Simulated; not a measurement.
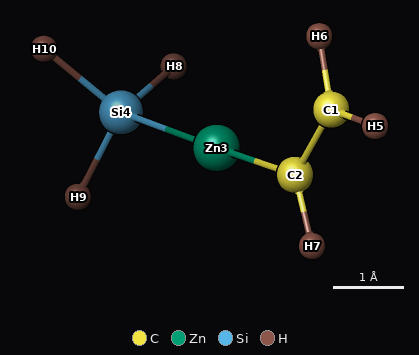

The structure as given in the input (ball-and-stick view, seen at a tilt; atoms are numbered from 1 in the order of the input). Sticks mark near contacts. Bond lengths as drawn: C–C 1.33 Å, C–H 1.09 Å, C–Zn 1.94 Å, H–Si 1.49 Å and Si–Zn 2.37 Å.

Run report: C₂H₆SiZn, single-point calculation

- system: C₂H₆SiZn, SMILES C=[CH][Zn][SiH3]
- method: RKS r2SCAN0-D4/def2-TZVPP

The geometry comes from this level: PBE0-D4/def2-TZVP.

The input
```yaml
crystal:
  periodic: [false, false, false]
  atoms:
    - {symbol: C, position_ang: [-2.267130, 0.253732, 1.234505]}
    - {symbol: C, position_ang: [-1.201218, 0.974223, 0.882962]}
    - {symbol: Zn, position_ang: [0.308844, 0.246094, -0.091930]}
    - {symbol: Si, position_ang: [2.137664, -0.680738, -1.284724]}
    - {symbol: H, position_ang: [-3.106481, 0.680340, 1.782394]}
    - {symbol: H, position_ang: [-2.365643, -0.803249, 0.996956]}
    - {symbol: H, position_ang: [-1.215722, 2.024784, 1.176539]}
    - {symbol: H, position_ang: [1.770409, -1.039668, -2.685420]}
    - {symbol: H, position_ang: [3.285745, 0.268502, -1.369920]}
    - {symbol: H, position_ang: [2.653530, -1.924019, -0.641361]}
basis:
  gaussian: {orbitals: def2-TZVPP}
hamiltonian: {xc: {name: r2SCAN0}, dispersion: d4}
output: {orbitals: {seedname: orbitals}}
```

Run as:
```bash
dft run in.yaml --threads 4 --pin off --events-out ev --progress --plain --max-ram 10444MiB
```

What the program printed
```
Functional definition: r2SCAN0
  name "r2SCAN0"
  cite "Bursch, Neugebauer, Ehlert & Grimme, J. Chem. Phys. 156, 134105 (2022) doi:10.1063/5.0086040"
  cite "Furness, Kaplan, Ning, Perdew & Sun, J. Phys. Chem. Lett. 11, 8208 (2020) doi:10.1021/acs.jpclett.0c02405"
  cite "Furness, Kaplan, Ning, Perdew & Sun, J. Phys. Chem. Lett. 11, 9248 (2020) doi:10.1021/acs.jpclett.0c03077"
  parent r2scan
  parameter a = 0.25
  parameter k0 = 0.174
  parameter k1 = 0.065
  parameter a1 = 4.9479
  exchange = (1 - a)*r2scan_x(k0 = k0, k1 = k1, a1 = a1) + a*exact_x
  correlation = r2scan_c
1589 factors; their error is unknown
mean field evaluation 1: about -58458.0757 eV, gradient 5.9e1 eV
mean field evaluation 2: about -58449.2517 eV, gradient 9.4e1 eV
mean field evaluation 4: about -58465.1656 eV, gradient 6.0e0 eV
mean field evaluation 8: about -58465.2127 eV, gradient 1.5e-1 eV
mean field evaluation 16: about -58465.3096 eV, gradient 1.8e-4 eV
mean field -58465.30961878 eV, -2148.5604992801 hartree, gradient 3.9e-5 eV, S^2 0.000000; 0 other end points of the search recorded, 0 dependent functions left out
reference -58465.30963089 eV, -2148.5604997251 hartree; 31, 31 occupied and 221, 221 virtual orbitals, 1589 factors
Total energy: -58465.36128900 eV, -2148.5623981255 hartree
```

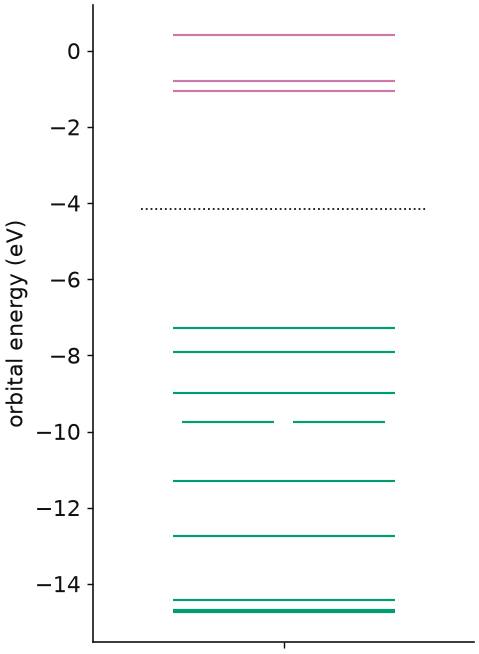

Orbital energies near the frontier; the dotted line parts filled from empty levels, and levels within 0.02 eV of each other stand side by side. Highest filled −7.27 eV, lowest empty −1.04 eV, 6.23 eV apart.

Key numbers

| quantity | value |
| --- | --- |
| outcome | converged |
| total energy | −58465.3613 eV |
| mean-field energy | −58465.3096 eV |
| dispersion energy | −0.0517 eV |
| SCF solution under orbital rotations | stable |
| HOMO | −7.27 eV |
| LUMO | −1.04 eV |
| hardware | 4 threads of AMD EPYC, 15 GiB of memory available, shared host |
| wall time | 4.1 s (CPU time 15 s) |
| peak memory | 0.73 GiB |
